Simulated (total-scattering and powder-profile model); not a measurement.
# FeAs: G(r) from the crystal structure

Westerveldite (FeAs) (space group Pnma, No. 62); a = 5.439 Å, b = 3.373 Å and c = 6.028 Å. The reduced pair distribution function G(r) below was computed from this structure for X-rays, with data up to Q = 18 Å⁻¹.

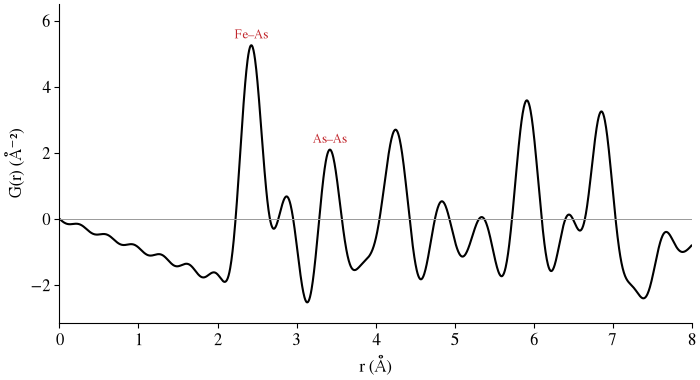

The first peak, at 2.43 Å, comes from Fe–As pairs: in the structure Fe has six As neighbours at 2.34 to 2.57 Å. Next come Fe–Fe pairs at 2.81 to 2.85 Å and As–As pairs at 2.92 Å. Below the first distance there are no pairs, so G(r) falls along −4πρ₀r, here with ρ₀ = 0.072 atoms/Å³; the ripples on that line and between the peaks come from the cut at Q = 18 Å⁻¹.

```
 pair  distance (Å)  neighbours per first atom
Fe–As  2.34 to 2.57                          6
Fe–Fe  2.81 to 2.85                          4
As–As          2.92                          2
As–As  3.37 to 3.50                          8
Fe–Fe          3.37                          2
As–As          3.80                          2
Fe–As          3.82                          1
```
